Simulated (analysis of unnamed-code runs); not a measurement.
# Image-charge correction for H_O in Na₂WO₄, charge +1

H on an O site in Na₂WO₄ (Fd3̄m), in a supercell of 56 atoms by PBEsol in Quantum ESPRESSO. The plot shows how the electrostatic potential at each atom differs from that in the perfect host once the defect carries the charge +1, beside the potential of a point charge in the host's dielectric, repeated with the cell.

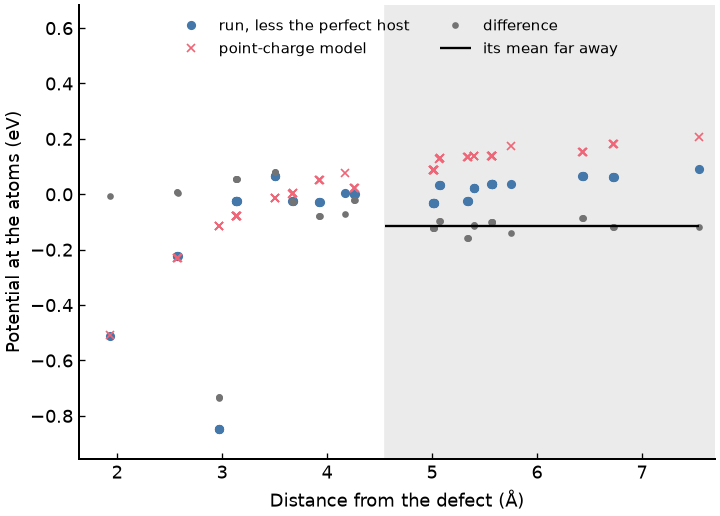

Near the defect the model needn't fit, since the charge is spread out and the atoms there have moved; far away the two should differ by a constant alone. The shaded range begins at 4.6 Å, the radius of the largest sphere that fits into the cell around the defect. Over the 29 atoms there the difference averages −0.114 eV, with a spread of 0.020 eV. The correction to the formation energy is the model's energy plus the charge times that shift: 0.368 + (+1) × (−0.114) = 0.254 eV.

Unless a measurement is named, the values are calculated.

Wall times in the study that this comes from, which may hold more runs than are used here (Na16HW8O31, 56 atoms), on shared hosts:

| program | run | level | charge | k-mesh | cutoff | hardware | wall time |
| --- | --- | --- | --- | --- | --- | --- | --- |
| unnamed code | relaxation of atoms | PBEsol, spin-polarised | 0 | 1×1×1 | 420 eV | 2 threads of Arm Neoverse V1 | 5.1 min |
| unnamed code | relaxation of atoms | PBEsol | +1 | 1×1×1 | 420 eV | 2 threads of Arm Neoverse V1 | 2.4 min |
| unnamed code | relaxation of atoms | PBEsol | -1 | 1×1×1 | 420 eV | 2 threads of Arm Neoverse V1 | 7.2 min |
